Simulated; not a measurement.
**GdSF (P4/nmm): the equilibrium volume**

At what volume is GdSF (P4/nmm) free of pressure?

Method: DFT r²SCAN, scalar-relativistic, plane waves, PAW (the target; the first runs use scalar-relativistic PBE).

1 further run of the same task is left out (it didn't finish).

## (1) Starting point

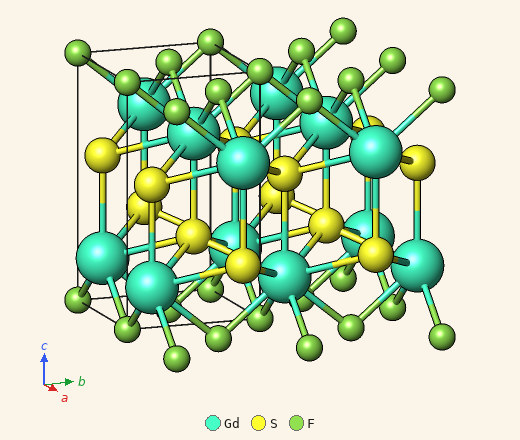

Start, viewed slightly off an axis; gadolinium teal, sulfur yellow, fluorine green. 2×2×1 cells are drawn. Atoms on the faces are drawn again on the opposite ones.

Structure file:

```cif
data_structure
_symmetry_space_group_name_H-M 'P 1'
_symmetry_Int_Tables_number 1
_cell_length_a 3.8424
_cell_length_b 3.8424
_cell_length_c 6.8757
_cell_angle_alpha 90.000
_cell_angle_beta 90.000
_cell_angle_gamma 90.000
_cell_volume 101.51
loop_
_atom_site_label
_atom_site_type_symbol
_atom_site_fract_x
_atom_site_fract_y
_atom_site_fract_z
_atom_site_occupancy
Gd1 Gd 0.50000 0.00000 0.22950 1
Gd2 Gd 0.00000 0.50000 0.77050 1
S1 S 0.50000 0.00000 0.64500 1
S2 S 0.00000 0.50000 0.35500 1
F1 F 0.00000 0.00000 0.00000 1
F2 F 0.50000 0.50000 0.00000 1
```

Starting moments: Gd 7.00 μB.

## (2) Relaxing cell and atoms (PBE, 6×6×4 mesh)

input.yaml

```yaml
crystal:
  lattice:
    - [3.8424233493, 0.0, 0.0]
    - [0.0, 3.8424233493, 0.0]
    - [0.0, 0.0, 6.8756672769]
  atoms:
    - { symbol: Gd, position: [0.5, 0.0, 0.2295], spin: 7.0 }
    - { symbol: Gd, position: [0.0, 0.5, 0.7705], spin: 7.0 }
    - { symbol: S, position: [0.5, 0.0, 0.645] }
    - { symbol: S, position: [0.0, 0.5, 0.355] }
    - { symbol: F, position: [0.0, 0.0, 0.0] }
    - { symbol: F, position: [0.5, 0.5, 0.0] }
basis:
  ecutwfc: 420
  ecutrho_ratio: 4
kpoints:
  mp_grid: { grid: [6, 6, 4] }
hamiltonian:
  xc: pbe
scf:
  occupations: { method: gaussian, width: 0.05 }
output:
  forces: true
  stress: true
  eigenvalues: true
  populations: true
magnetization:
  spin_polarized: true
relax:
  f_tol: 0.03
  max_steps: 60
  cell: { stress_tol: 0.3 }
```

Command:

```bash
dft run input.yaml --threads 4 --pin off --max-ram 8192MiB --backend cpu --events-out ev --progress --plain --runs-dir out
```

The program printed:

```text
Warning: RAYON_NUM_THREADS=4 ignored (pool sized by the plan → 4); use --threads N
Gd: projections on atomic orbitals take those of the free atom [Kr 4d10] 4f7 5s2 5p6 5d1 6s2, of charge +0.00 (hamiltonian.pseudopotentials.projection_atoms); the dataset's partial waves leave at most 2.5e-4 of an orbital's norm unspanned inside its sphere
Engine: dft, x86_64-unknown-linux-gnu
Pseudopotentials: kind: paw
Pseudopotential: Gd, paw, valence charge 18, recommended cutoff 420 eV (normal), Gd.paw
Pseudopotential: S, paw, valence charge 6, recommended cutoff 420 eV (normal), S.paw
Pseudopotential: F, paw, valence charge 7, recommended cutoff 420 eV (normal), F.paw
Functional definition: PBE
  parameter kappa = 0.804
  parameter beta = 0.06672455060314922
  exchange = pbe_x(kappa = kappa, mu = beta*pi^2/3)
  correlation = pbe_c(beta = beta)
Crystal: 6 atoms, lattice volume = 101.514 Å³
Basis set: ecut = 420 eV, 1967 PW (Γ), exchange–correlation on 54×54×96 points (8 copies of the dense FFT grid, shifted against one another)
Bands: 46, of which v1, the nominal top of the filled ones, is band 31 counted from 1 (30 counted from 0)
Symmetry: 16 space group operations
Space group: P4/nmm (ITA 129), of the structure as read, at distance tolerance 4.7e-5 Å
Magnetic group: BNS 129.411 (UNI 1071), of the structure as read, at distance tolerance 4.7e-5 Å
k-points: 30 of 144
Non-local potential: Gd, projectors of the file, l = 0: 3, l = 1: 2, l = 2: 2, l = 3: 3
Non-local potential: S, projectors of the file, l = 0: 2, l = 1: 2, l = 2: 2
Non-local potential: F, projectors of the file, l = 0: 2, l = 1: 2, l = 2: 1
PAW form: soft (Blöchl's): semilocal exchange-correlation on the pseudo side does not see the compensation charge
PAW one-centre angular grid: Gd, 590 points (default); XC on 64 Gauss nodes
PAW one-centre angular grid: S, 110 points (default); XC on 64 Gauss nodes
PAW one-centre angular grid: F, 110 points (default); XC on 64 Gauss nodes
Initial density: superposition of atomic densities (chi_scale 0.1, normalization cell, long waves kept (reshape's long-wave potential 0.89 eV rms))
Starting moments: Σ|m| = 14 μB on 2 of 6 sites
Initial wavefunctions: pseudopotential atomic-orbital guess
Functional: x = pbe(κ = 0.804, μ = 0.2195149727645171), c = pbe(β = 0.06672455060314922)
SCF iter   1: F=—  HF=-22131.334449 eV  |F-HF|=—  |Δ(HF+E_count)|=         —  Δρ=2.43e-1 (↑2.43e-1 ↓2.42e-1)  dr2=4.33e2  dr2_m=4.82e-2  M=13.433 μB ∫|m|=13.581 μB  β_m=0.30  ethr=3.10e-3  ⟨swp⟩=6.5  Hψ=11076  notcnv=0
Mixer restart at iter 1: flushing history
preconditioner: auto → Kerker (q_TF=auto, 2.513 Å⁻¹)  [metal: Δε(μ)=0.004 eV  Ē_g=11.597 eV  σ=0.050 eV  W_gap=0.05  n_scr=36 (ndim 8)  ℏωp=28.1 eV  f_vac=0.000  D(μ)=9.44/eV (n_scr^D=132)]
spin=Collinear: Kerker preconditioning applied to the charge; magnetization (m = ρ↑ − ρ↓) channel mixes plain (no charge-response kernel on spin).
SCF iter   2: F=—  HF=-22101.419213 eV  |F-HF|=—  |Δ(HF+E_count)|=    2.99e1  Δρ=5.75e-2 (↑5.75e-2 ↓5.50e-2)  dr2=1.65e1  dr2_m=3.71e-1  M=14.000 μB ∫|m|=14.000 μB  β_m=0.29  ethr=3.10e-3  ⟨swp⟩=4.5  Hψ=9476  notcnv=0  defer=305
preconditioner: auto → Resta (q_TF=auto, 2.513 Å⁻¹)  ε∞=6.6  [insulator: Δε(μ)=0.593 eV  Ē_g=11.812 eV  σ=0.050 eV  W_gap=1.00  n_scr=36 (ndim 8)  ℏωp=28.1 eV  f_vac=0.000  D(μ)=0.00/eV (n_scr^D=0)  ε∞_Penn≈6.6]
spin=Collinear: Resta preconditioning applied to the charge; magnetization (m = ρ↑ − ρ↓) channel mixes plain (no charge-response kernel on spin).
SCF iter   3: F=—  HF=-22099.483439 eV  |F-HF|=—  |Δ(HF+E_count)|=    1.94e0  Δρ=3.38e-2 (↑3.38e-2 ↓3.10e-2)  dr2=9.11e0  dr2_m=2.54e-1  M=14.000 μB ∫|m|=14.000 μB  β_m=0.51  ethr=3.10e-3  ⟨swp⟩=3.1  Hψ=6161  notcnv=0  defer=298
SCF iter   4: F=—  HF=-22098.088482 eV  |F-HF|=—  |Δ(HF+E_count)|=    1.39e0  Δρ=1.70e-2 (↑1.63e-2 ↓1.70e-2)  dr2=2.31e0  dr2_m=2.31e-2  M=14.000 μB ∫|m|=14.003 μB  β_m=0.59  ethr=3.10e-3  ⟨swp⟩=3.6  Hψ=6210  notcnv=0  defer=302
SCF iter   5: F=—  HF=-22097.858090 eV  |F-HF|=—  |Δ(HF+E_count)|=   2.30e-1  Δρ=8.85e-3 (↑8.85e-3 ↓6.90e-3)  dr2=5.88e-1  dr2_m=4.55e-3  M=14.000 μB ∫|m|=14.007 μB  β_m=0.67  ethr=3.10e-3  ⟨swp⟩=3.1  Hψ=4845  notcnv=0  defer=303
SCF iter   6: F=—  HF=-22097.658607 eV  |F-HF|=—  |Δ(HF+E_count)|=   1.99e-1  Δρ=3.97e-3 (↑3.97e-3 ↓3.11e-3)  dr2=6.42e-2  dr2_m=3.98e-3  M=14.000 μB ∫|m|=14.050 μB  β_m=0.79  ethr=9.48e-4  ⟨swp⟩=3.5  Hψ=5232  notcnv=0  defer=303
SCF iter   7: F=—  HF=-22097.677851 eV  |F-HF|=—  |Δ(HF+E_count)|=   1.92e-2  Δρ=2.63e-3 (↑2.63e-3 ↓2.23e-3)  dr2=5.74e-2  dr2_m=2.70e-4  M=14.000 μB ∫|m|=14.039 μB  β_m=0.90  ethr=1.04e-4  ⟨swp⟩=2.4  Hψ=5399  notcnv=0  defer=303
SCF iter   8: F=—  HF=-22097.667426 eV  |F-HF|=—  |Δ(HF+E_count)|=   1.04e-2  Δρ=1.55e-3 (↑1.39e-3 ↓1.55e-3)  dr2=1.73e-2  dr2_m=9.96e-5  M=14.000 μB ∫|m|=14.036 μB  β_m=0.90  ethr=9.25e-5  ⟨swp⟩=2.6  Hψ=3766  notcnv=0  defer=303
SCF iter   9: F=—  HF=-22097.664358 eV  |F-HF|=—  |Δ(HF+E_count)|=   3.07e-3  Δρ=9.34e-4 (↑8.74e-4 ↓9.34e-4)  dr2=6.40e-3  dr2_m=3.80e-5  M=14.000 μB ∫|m|=14.036 μB  β_m=0.95  ethr=2.79e-5  ⟨swp⟩=1.7  Hψ=3147  notcnv=0  defer=303
SCF iter  10: F=—  HF=-22097.662621 eV  |F-HF|=—  |Δ(HF+E_count)|=   1.74e-3  Δρ=1.04e-4 (↑8.52e-5 ↓1.04e-4)  dr2=3.06e-5  dr2_m=3.96e-7  M=14.000 μB ∫|m|=14.037 μB  β_m=0.98  ethr=1.03e-5  ⟨swp⟩=2.3  Hψ=4494  notcnv=0  defer=303
SCF iter  11: F=—  HF=-22097.662575 eV  |F-HF|=—  |Δ(HF+E_count)|=   4.64e-5  Δρ=4.04e-5 (↑2.42e-5 ↓4.04e-5)  dr2=4.86e-6  dr2_m=1.14e-7  M=14.000 μB ∫|m|=14.037 μB  β_m=0.99  ethr=4.94e-8  ⟨swp⟩=2.0  Hψ=4721  notcnv=0  defer=303
SCF iter  12: F=—  HF=-22097.662577 eV  |F-HF|=—  |Δ(HF+E_count)|=   2.19e-6  Δρ=1.18e-5 (↑9.64e-6 ↓1.18e-5)  dr2=3.11e-7  dr2_m=4.72e-9  M=14.000 μB ∫|m|=14.036 μB  β_m=0.98  ethr=7.83e-9  ⟨swp⟩=2.0  Hψ=4381  notcnv=0  defer=303
SCF iter  13: F=-22097.662577 eV  HF=-22097.662577 eV  |F-HF|=7.61e-8  |Δ(HF+E_count)|=   1.26e-7  Δρ=5.22e-6 (↑5.22e-6 ↓5.15e-6)  dr2=8.02e-8  dr2_m=5.10e-10  M=14.000 μB ∫|m|=14.036 μB  ethr=1.61e-10  ⟨swp⟩=11.9  Hψ=16974  notcnv=0
SCF 1 converged in 13 iterations: F = -22097.662577 eV  dr2 = 8.02e-8
relax step   1: F+E_penalty+E_count = -22097.66257682 eV  Δ(F+E_penalty+E_count) = +0.000e0 eV  max|allowed force component| = 8.627e-2 eV/Å  Δτ_max = 0.0000 Å  P = +1.000 GPa  Ω = 101.514 Å³  (13 SCF iters, dr2 threshold 1.00e-7 eV, accepted)
[... 17 lines left out ...]
relax step   2: F+E_penalty+E_count = -22097.66002531 eV  Δ(F+E_penalty+E_count) = +2.552e-3 eV  max|allowed force component| = 7.936e-2 eV/Å  Δτ_max = 0.0135 Å  P = -0.931 GPa  Ω = 103.374 Å³  energy of the carried Pulay correction = -2.855e-3 eV  (8 SCF iters, dr2 threshold 6.00e-7 eV, accepted)
[... 13 lines left out ...]
relax step   3: F+E_penalty+E_count = -22097.66479353 eV  Δ(F+E_penalty+E_count) = -4.768e-3 eV  max|allowed force component| = 1.366e-2 eV/Å  Δτ_max = 0.0114 Å  P = -0.047 GPa  Ω = 102.510 Å³  energy of the carried Pulay correction = -1.537e-3 eV  (7 SCF iters, dr2 threshold 6.00e-7 eV, accepted)
[... 10 lines left out ...]
relax step   4: F+E_penalty+E_count = -22097.66649363 eV  Δ(F+E_penalty+E_count) = -1.700e-3 eV  max|allowed force component| = 1.361e-2 eV/Å  Δτ_max = 0.0000 Å  P = -0.013 GPa  Ω = 102.510 Å³  stress off target by 3.36e-2 GPa  SCF on the basis re-selected at this cell (its energy is not comparable with the rows above)  (5 SCF iters)
basis re-selected at this cell: Δ(F+E_penalty+E_count) = -1.700e-3 eV, ΔP = +0.033 GPa vs the last step (what re-selecting the basis moved, of the pressure what is left beyond the Pulay correction that the steps carried, after the strain that the cell walked since its last selection, with what the two solves' SCF thresholds leave and, on support functions, any second-order correction that the steps lacked; it is no measure of the basis error at this ecutwfc). This SCF's stress stands 3.36e-2 GPa from its target on what of the cell is left free (relax.cell.stress_tol is 3.00e-1 GPa) and its largest allowed force component is 1.36e-2 eV/Å (relax.f_tol is 3.00e-2 eV/Å): within both
SCF converged after 5 iterations
Magnetization: 14.0000 μB (38.0000 up, 24.0000 down)
Absolute magnetization: 14.0365 μB (∫|ρ↑−ρ↓|, with the PAW one-centre terms)
Spin contamination: 0.0174 ħ² per cell (⟨S²⟩ above its minimum at these occupations)
Per-site moments (μB) at R_I (Å): [(6.855988937124467, 1.03078868521264), (6.855988937124468, 1.0307886852126402), (-0.0008274238366970665, 1.1783866032003014), (-0.0008274238367003011, 1.1783866032003014), (0.003982892663111331, 1.03078868521264), (0.003982892663111557, 1.03078868521264)]
Free energy (F): -22097.666494 eV
Harris-Foulkes:  -22097.666494 eV  (|F-HF|=2.95e-10)
Internal energy: -22097.666494 eV  (E = F + TS)
E sigma→0 (E₀):  -22097.666494 eV
Fermi energy:    11.356087 eV
--- Per-component energies (eV) ---
  E_band       = -27.223414
  E_kinetic    = 1432.755645
  E_local      = -5622.132211  (includes V_loc(G=0)·N_el)
  E_nonlocal   = 783.057229
  E_hartree    = 2309.475092
  E_xc         = -823.728254
  E_vxc        = -889.712467  (∫ρ·V_xc dr)
  E_paw        = -14501.159509  (= ΣΔE_a)
  E_vpaw       = -350.146546  (= ΣTr[D̂ρ^β])
  E_aug_tail   = 0.004101  (compensation charges beyond the density's cutoff)
  E_ewald      = -5675.938586
  E_smearing   = -0.000000  (= −TS)
  E_closure    = 0.000000  (closes the sum)
  Σ components = -22097.666494   (vs F -22097.666494, Δ=0.00e0)
--- Forces (eV/Å), atoms counted from 1 ---
  atom   1  Gd    -0.00000000     0.00000000    -0.01260210
  atom   2  Gd     0.00000000     0.00000000     0.01260210
  atom   3  S      0.00000000     0.00000000    -0.01361073
  atom   4  S     -0.00000000     0.00000000     0.01361073
  atom   5  F      0.00000000     0.00000000     0.00000000
  atom   6  F     -0.00000000     0.00000000    -0.00000000
  max |Σ_I F_I| component: 0.00e0 eV/Å
--- Stress (GPa, compression-positive) ---
       -0.033598       0.000000      -0.000000
        0.000000      -0.033598      -0.000000
       -0.000000      -0.000000       0.027608
  P = ⅓ Tr σ = -0.0132 GPa (-0.132 kbar)
--- Band table (eV; the first three rows and the last of 60) ---
  k-point 0 ↑: bands = ["-33.5523", "-33.5418", "-13.5096", "-12.5343", "-10.8875", "-10.8875", "-10.8864", "-10.8402", "-10.8402", "-10.4454", "-1.1587", "-0.3540", "4.7546", "4.7546", "4.9882", "5.1316", "6.2279", "6.2279", "6.8972", "6.8972", "6.9558", "6.9756", "6.9768", "6.9848", "6.9848", "6.9964", "7.0473", "7.0473", "7.1028", "7.1410", "7.1814", "7.1814", "7.9146", "9.2144", "9.2144", "10.4469", "10.8041", "10.8041", "11.9456", "13.6986", "14.3935", "14.5913", "14.9070", "15.1309", "15.9903", "16.1070"]
[... 3 lines left out ...]
--- Relaxed structure (3 steps of the walk, 3 accepted, 1 SCFs on fresh bases) ---
  F+E_penalty+E_count = -22097.66649363 eV   max|allowed force component| = 1.361e-2 eV/Å   (the final SCF, on the basis selected at the relaxed cell)
  cell:  # Å, volume = 102.5105 Å³
    - [3.8511771328798825, 1.5863679938455074e-34, 0.0]
    - [1.5863679938455074e-34, 3.8511771328798825, 0.0]
    - [0.0, 0.0, 6.911641255191861]
  atoms:
    - { symbol: Gd, position: [0.49999999999999994, -5.221124386954524e-37, 0.23042935577378768] }
    - { symbol: Gd, position: [9.486130370547999e-35, 0.49999999999999994, 0.7695706442262121] }
    - { symbol: S, position: [0.49999999999999994, -5.221124386954524e-37, 0.6446959729161097] }
    - { symbol: S, position: [-1.8110775217248497e-35, 0.49999999999999994, 0.35530402708389014] }
    - { symbol: F, position: [-7.97853070381488e-35, -5.2211243869545225e-37, 4.20498211571143e-20] }
    - { symbol: F, position: [0.49999999999999994, 0.49999999999999994, 4.2049821157114077e-20] }
--- Löwdin populations: 6 sites ---
  site symbol       q [e]    m [muB]
     0     Gd     17.1467     6.9878
     1     Gd     17.1467     6.9878
     2      S      6.3591     0.0025
     3      S      6.3591     0.0025
     4      F      7.4314     0.0066
     5      F      7.4314     0.0066
  spilling = 0.002025 (of n_electrons = 62.000000)
```

Wall time 19 s (4 threads of Intel Xeon Platinum 8488C (Sapphire Rapids), shared host); peak memory 0.66 GiB.

Relaxation path:

```tsv
step	energy from step 1 (meV/atom)	largest force component (eV/Å)	pressure (GPa)	volume (Å³/atom)
1	0.0	0.086	1.00	16.919
2	0.4	0.079	-0.93	17.229
3	-0.4	0.014	-0.05	17.085
4	-0.7	0.014	-0.01	17.085
```

Step 1 is the start. Step 4 repeats the geometry before it on a plane-wave basis chosen anew for the final cell, which shifts the energy by -0.3 meV/atom.

In short: volume 17.085 Å³/atom, pressure -0.01 GPa, gap on the mesh 1.10 eV, moments in the atoms' spheres Gd 6.86 μB.

(Continued in part 2 of 4.)
